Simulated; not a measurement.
**C₂H₇NOSi: single points with varied inputs**

How do the results and run time of C₂H₇NOSi respond when the settings are drawn wide?

Computed with an electronic-structure code, Gaussian basis. Level: the settings change from run to run.

**1. The relaxed structure**

The geometry comes from an earlier relaxation with PBE0-D4 in a triple-zeta def2 set; it is a stationary point, not always the lowest conformer.

12 atoms, charge 0, spin multiplicity 1.

Atoms are counted from 1 here; the program's logs count them from 0.

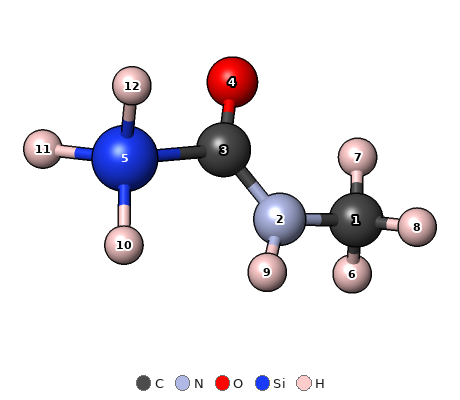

The structure; carbon dark grey, nitrogen light blue, oxygen red, silicon blue, hydrogen pink; atoms are numbered from 1 in the order of the file.

**2. B3LYP5/def2-SVPD**

Options: charge +1, multiplicity 2, high accuracy.

Contents of in.yaml:

```yaml
crystal:
  periodic: [false, false, false]
  atoms:
    - {symbol: C, position_ang: [-1.827812, 0.219144, 0.925156]}
    - {symbol: N, position_ang: [-0.546939, 0.436153, 0.297682]}
    - {symbol: C, position_ang: [0.240580, -0.575829, -0.138873]}
    - {symbol: O, position_ang: [-0.060952, -1.753240, -0.041116]}
    - {symbol: Si, position_ang: [1.918302, -0.128193, -0.953761]}
    - {symbol: H, position_ang: [-2.631781, 0.690233, 0.354219]}
    - {symbol: H, position_ang: [-1.998825, -0.855641, 0.957629]}
    - {symbol: H, position_ang: [-1.839806, 0.612019, 1.944887]}
    - {symbol: H, position_ang: [-0.215523, 1.377359, 0.175137]}
    - {symbol: H, position_ang: [2.128434, 1.348010, -0.994026]}
    - {symbol: H, position_ang: [1.914134, -0.665371, -2.334955]}
    - {symbol: H, position_ang: [2.997088, -0.759944, -0.157878]}
basis:
  gaussian: {orbitals: def2-SVPD}
total_charge: 1
magnetization: {spin_polarized: true, initial_magnetization: 1}
hamiltonian: {xc: {name: B3LYP5}}
accuracy: high
```

Run with:

```console
$ dft run in.yaml --threads 4 --pin off --events-out ev --progress --plain --max-ram 10444MiB
```

Log:

```text
Functional definition: B3LYP5
  name "B3LYP5"
  cite "Stephens, Devlin, Chabalowski & Frisch, J. Phys. Chem. 98, 11623 (1994) doi:10.1021/j100096a001"
  cite "Becke, Phys. Rev. A 38, 3098 (1988) doi:10.1103/PhysRevA.38.3098"
  cite "Lee, Yang & Parr, Phys. Rev. B 37, 785 (1988) doi:10.1103/PhysRevB.37.785"
  cite "Vosko, Wilk & Nusair, Can. J. Phys. 58, 1200 (1980) doi:10.1139/p80-159"
  parameter a0 = 0.2
  parameter ax = 0.72
  parameter ac = 0.81
  exchange = (1 - a0 - ax)*slater_x + ax*b88_x + a0*exact_x
  correlation = (1 - ac)*vwn5_c + ac*lyp_c
3349 factors; integrals over basis functions are off by at most 3.9e-9 eV
mean field evaluation 1: about -13562.0840 eV, gradient 6.3e1 eV
mean field evaluation 2: about -13275.4197 eV, gradient 1.9e2 eV
mean field evaluation 4: about -13567.6898 eV, gradient 6.0e1 eV
mean field evaluation 8: about -13583.0808 eV, gradient 9.9e-1 eV
mean field evaluation 16: about -13583.2383 eV, gradient 5.6e-3 eV
mean field evaluation 32: about -13583.2383 eV, gradient 7.5e-6 eV
mean field -13583.23834174 eV, -499.1748020092 hartree, gradient 7.6e-8 eV, S^2 0.755503; 2 other end points of the search recorded, 0 dependent functions left out
reference -13583.23839065 eV, -499.1748038069 hartree; 24, 23 occupied and 139, 140 virtual orbitals, 3349 factors
Total energy: -13583.23839065 eV, -499.1748038069 hartree
```

It took 18 s on 4 threads of Arm Neoverse V1, shared host; peak memory 1.1 GiB.

⟨S²⟩ 0.756.

**3. B2PLYP/def2-mTZVP**

in.yaml: that of step 2 with these lines changed.

```diff
@@ -16,6 +16,4 @@
 basis:
-  gaussian: {orbitals: def2-SVPD}
-total_charge: 1
-magnetization: {spin_polarized: true, initial_magnetization: 1}
-hamiltonian: {xc: {name: B3LYP5}}
-accuracy: high
+  gaussian: {orbitals: def2-mTZVP}
+hamiltonian: {xc: {name: B2PLYP}}
+output: {forces: true}
```

The command is unchanged.

Log, cut to the lines that bear on the results:

```text
Functional definition: B2PLYP
  name "B2PLYP"
  cite "Grimme, J. Chem. Phys. 124, 034108 (2006) doi:10.1063/1.2148954"
  cite "Becke, Phys. Rev. A 38, 3098 (1988) doi:10.1103/PhysRevA.38.3098"
  cite "Lee, Yang & Parr, Phys. Rev. B 37, 785 (1988) doi:10.1103/PhysRevB.37.785"
[...]
1154 factors; integrals over basis functions are off by at most 1.1e-3 eV
[...]
mean field -13588.59859179 eV, -499.3717875655 hartree, gradient 6.7e-6 eV, S^2 0.000000; 0 other end points of the search recorded, 0 dependent functions left out
9 core orbitals not correlated: weight in the atoms' cores, before any rotation towards them, 1.000 or more for the frozen orbitals, at most 0.000 for the correlated occupied ones
reference -13588.59877933 eV, -499.3717944573 hartree; 15, 15 occupied and 100, 100 virtual orbitals, 1154 factors
second order -24.32116762 eV of doubles, -0.00000000 eV of singles
[...]
Atom 2 at     0.240580    -0.575829    -0.138873 Å, force     0.505249     0.662825    -0.221621 eV/Å
Atom 3 at    -0.060952    -1.753240    -0.041116 Å, force    -0.268827    -1.026275     0.088147 eV/Å
Atom 4 at     1.918302    -0.128193    -0.953761 Å, force     0.206393     0.002193    -0.102562 eV/Å
Atom 5 at    -2.631781     0.690233     0.354219 Å, force     0.065929    -0.044751     0.053674 eV/Å
Atom 6 at    -1.998825    -0.855641     0.957629 Å, force    -0.005159     0.118762     0.008363 eV/Å
Atom 7 at    -1.839806     0.612019     1.944887 Å, force    -0.004582    -0.037643    -0.088277 eV/Å
Atom 8 at    -0.215523     1.377359     0.175137 Å, force     0.010879     0.167121     0.002000 eV/Å
Atom 9 at     2.128434     1.348010    -0.994026 Å, force    -0.018010    -0.103079     0.004464 eV/Å
Atom 10 at     1.914134    -0.665371    -2.334955 Å, force     0.005240     0.044899     0.100207 eV/Å
Atom 11 at     2.997088    -0.759944    -0.157878 Å, force    -0.075319     0.051671    -0.061215 eV/Å
Dipole moment:    -0.113530     0.744326     0.089509 e Å
```

Wall time 5.5 s (4 threads of Arm Neoverse V1, shared host).

Largest force 1.065 eV/Å, dipole 3.64 D.

**4. PBEsol/cc-pVDZ**

This run has D4 dispersion.

in.yaml: that of step 3 with these lines changed.

```diff
@@ -16,4 +16,4 @@
 basis:
-  gaussian: {orbitals: def2-mTZVP}
-hamiltonian: {xc: {name: B2PLYP}}
+  gaussian: {orbitals: cc-pVDZ}
+hamiltonian: {xc: {name: PBEsol}, dispersion: d4}
 output: {forces: true}
```

Same command.

Log, cut to the lines that bear on the results:

```text
Functional definition: PBEsol
  name "PBEsol"
  cite "Perdew et al., Phys. Rev. Lett. 100, 136406 (2008) doi:10.1103/PhysRevLett.100.136406"
  cite "Perdew, Burke & Ernzerhof, Phys. Rev. Lett. 77, 3865 (1996) doi:10.1103/PhysRevLett.77.3865"
  parent pbesol
[...]
1337 factors; their error is unknown
[...]
mean field -13555.30545878 eV, -498.1482874943 hartree, gradient 1.1e-5 eV, S^2 0.000000; 0 other end points of the search recorded, 0 dependent functions left out
[...]
reference -13555.30549828 eV, -498.1482889456 hartree; 24, 24 occupied and 85, 85 virtual orbitals, 1337 factors
Total energy: -13555.38346847 eV, -498.1511542973 hartree
Atom 0 at    -1.827812     0.219144     0.925156 Å, force     0.427331     0.171922    -0.205111 eV/Å
Atom 1 at    -0.546939     0.436153     0.297682 Å, force    -0.414413    -0.113243     0.200561 eV/Å
Atom 2 at     0.240580    -0.575829    -0.138873 Å, force     0.344316     0.510839    -0.148394 eV/Å
Atom 3 at    -0.060952    -1.753240    -0.041116 Å, force    -0.303104    -1.300863     0.092763 eV/Å
Atom 4 at     1.918302    -0.128193    -0.953761 Å, force    -0.215343     0.091399     0.111277 eV/Å
Atom 5 at    -2.631781     0.690233     0.354219 Å, force    -0.497553     0.273143    -0.316383 eV/Å
Atom 6 at    -1.998825    -0.855641     0.957629 Å, force    -0.037743    -0.704698    -0.014984 eV/Å
Atom 7 at    -1.839806     0.612019     1.944887 Å, force    -0.037450     0.227908     0.607700 eV/Å
Atom 8 at    -0.215523     1.377359     0.175137 Å, force     0.267143     0.769339    -0.098356 eV/Å
Atom 9 at     2.128434     1.348010    -0.994026 Å, force     0.139272     0.458911    -0.049299 eV/Å
Atom 10 at     1.914134    -0.665371    -2.334955 Å, force    -0.000203    -0.177879    -0.419709 eV/Å
Atom 11 at     2.997088    -0.759944    -0.157878 Å, force     0.327746    -0.206779     0.239937 eV/Å
Dipole moment:    -0.172862     0.659398     0.115292 e Å
```

It took 1.2 s on 4 threads of Arm Neoverse V1, shared host.

Largest force 1.339 eV/Å, dipole 3.32 D.

**5. PBE-QIDH/6-31++G****

This run has charge -1, multiplicity 2, high accuracy.

in.yaml: that of step 4 with these lines changed.

```diff
@@ -16,4 +16,6 @@
 basis:
-  gaussian: {orbitals: cc-pVDZ}
-hamiltonian: {xc: {name: PBEsol}, dispersion: d4}
-output: {forces: true}
+  gaussian: {orbitals: "6-31++G**"}
+total_charge: -1
+magnetization: {spin_polarized: true, initial_magnetization: 1}
+hamiltonian: {xc: {name: PBE-QIDH}}
+accuracy: high
```

Launched as before.

Log, cut to the lines that bear on the results:

```text
Functional definition: PBE-QIDH
  name "PBE-QIDH"
  cite "Brémond, Sancho-García, Pérez-Jiménez & Adamo, J. Chem. Phys. 141, 031101 (2014) doi:10.1063/1.4890314"
  cite "Perdew, Burke & Ernzerhof, Phys. Rev. Lett. 77, 3865 (1996) doi:10.1103/PhysRevLett.77.3865"
[...]
3075 factors; integrals over basis functions are off by at most 4.0e-9 eV
[...]
mean field -13579.70290613 eV, -499.0448771472 hartree, gradient 7.2e-8 eV, S^2 0.750123; 4 other end points of the search recorded, 0 dependent functions left out
9 core orbitals not correlated: weight in the atoms' cores, before any rotation towards them, 1.000 or more for the frozen orbitals, at most 0.000 for the correlated occupied ones
reference -13579.70290740 eV, -499.0448771936 hartree; 16, 15 occupied and 116, 117 virtual orbitals, 3075 factors
second order -22.89580879 eV of doubles, -0.00000000 eV of singles
Total energy: -13587.33484366 eV, -499.3253456781 hartree
```

Run time: 28 s. Hardware: 4 threads of Arm Neoverse V1, shared host; peak memory 0.95 GiB.

⟨S²⟩ 0.750.

**6. wB97M-V/cc-pVTZ**

Set apart from the defaults: multiplicity 3, restricted open-shell orbitals, a grid of angular degree 11, high accuracy, the search for lower states set to off.

in.yaml: that of step 5 with these lines changed.

```diff
@@ -16,6 +16,7 @@
 basis:
-  gaussian: {orbitals: "6-31++G**"}
-total_charge: -1
-magnetization: {spin_polarized: true, initial_magnetization: 1}
-hamiltonian: {xc: {name: PBE-QIDH}}
+  gaussian: {orbitals: cc-pVTZ, final_grid: {core_spheres: 5, valence_spheres: 4, degree: 11}}
+magnetization: {spin_polarized: false, initial_magnetization: 2}
+hamiltonian: {xc: {name: wB97M-V}}
 accuracy: high
+scf: {lower_state_search: off}
+output: {forces: true}
```

Launched as before.

Log, cut to the lines that bear on the results:

```text
Functional definition: wB97M-V
  name "wB97M-V"
  cite "Mardirossian & Head-Gordon, J. Chem. Phys. 144, 214110 (2016) doi:10.1063/1.4952647"
  cite "Becke, J. Chem. Phys. 107, 8554 (1997) doi:10.1063/1.475007"
  cite "Vydrov & Van Voorhis, J. Chem. Phys. 133, 244103 (2010) doi:10.1063/1.3521275"
  # Of w^i u^j: cxij and so on, Table III.
[...]
  gx(w, u) = 1 - cx + cx01*u + cx10*w
  gss(w, u) = css00 + css04*u^4 + css10*w + css20*w^2 + css43*w^4*u^3
  gos(w, u) = cos00 + cos10*w + (cos20 + cos21*u)*w^2 + (cos60 + cos61*u)*w^6
[...]
      + integral(e_c_pw_mod_opposite_spin*gos(b97_w_opposite, b97_u_opposite)) + vv10(b, c)
[...]
4580 factors; integrals over basis functions are off by at most 1.9e-8 eV
528 factors; integrals over basis functions are off by at most 2.5e-9 eV
[...]
Atom 4 at     1.918302    -0.128193    -0.953761 Å, force    -0.592473    -0.664727     0.264802 eV/Å
Atom 5 at    -2.631781     0.690233     0.354219 Å, force    -0.100288    -0.069373     0.069830 eV/Å
Atom 6 at    -1.998825    -0.855641     0.957629 Å, force    -0.114858     0.119792     0.058776 eV/Å
Atom 7 at    -1.839806     0.612019     1.944887 Å, force    -0.120444    -0.069056     0.034879 eV/Å
Atom 8 at    -0.215523     1.377359     0.175137 Å, force    -0.069687    -0.251900     0.023893 eV/Å
Atom 9 at     2.128434     1.348010    -0.994026 Å, force    -0.375760    -0.183643     0.178453 eV/Å
Atom 10 at     1.914134    -0.665371    -2.334955 Å, force     0.278571    -0.049372    -0.078507 eV/Å
Atom 11 at     2.997088    -0.759944    -0.157878 Å, force     0.229117    -0.044489    -0.178083 eV/Å
Dipole moment:    -0.186985     0.467667     0.113583 e Å
Checks for a lower state left out: stability, starts, cluster_reference, orbital_swaps, neighbouring_geometries, increment
```

Wall time 48 s (4 threads of Arm Neoverse V1, shared host); peak memory 2 GiB.

Largest force 5.552 eV/Å, dipole 2.48 D.

[end of part 1 of 2]
